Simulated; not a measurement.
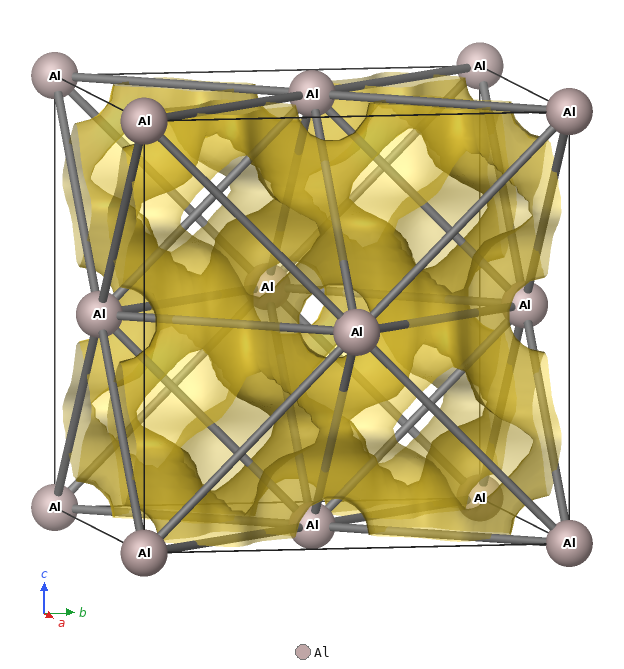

*Al. Isosurface of the ELF at 0.55 (yellow), seen slightly off an axis. Only the valence region is drawn (cores and ρ < 0.01 e/Å³ removed). Sticks mark near contacts.*

Space group Fm-3m.

Theory: Kohn-Sham DFT of a periodic cell, PBE, PseudoDojo stringent.

In a pseudopotential calculation such maps are meaningful between the atoms, not at the nuclei.

```
Al
1.0
     4.04961    0.00000    0.00000
     0.00000    4.04961    0.00000
     0.00000    0.00000    4.04961
Al
4
Direct
  0.00000 0.00000 0.00000
  0.50000 0.50000 0.00000
  0.50000 0.00000 0.50000
  0.00000 0.50000 0.50000
```

> Where are the electrons localised?

The surface consists of one network that runs through the whole crystal, counted in one cell of 4 atoms. Any copies at cell faces, edges or corners count once. There are no localised bonds or lone pairs at this value. Profiles from the grid: Al–Al (2.86 Å): the ELF peaks at about 0.65 between the atoms.

> Does the calculation make it a metal, or give it a gap?

It is metallic or semimetallic at this level of theory: no gap opens.

The PBE band structure behind this took 0.94 s on 2 threads of Arm Neoverse V1, with a peak memory of 0.23 GiB. The command was `dft run input.yaml --threads 2 --pin off --max-ram 5632MiB --backend cpu --events-out ev --progress --plain --runs-dir out`. The host was shared, and the program was a development build.
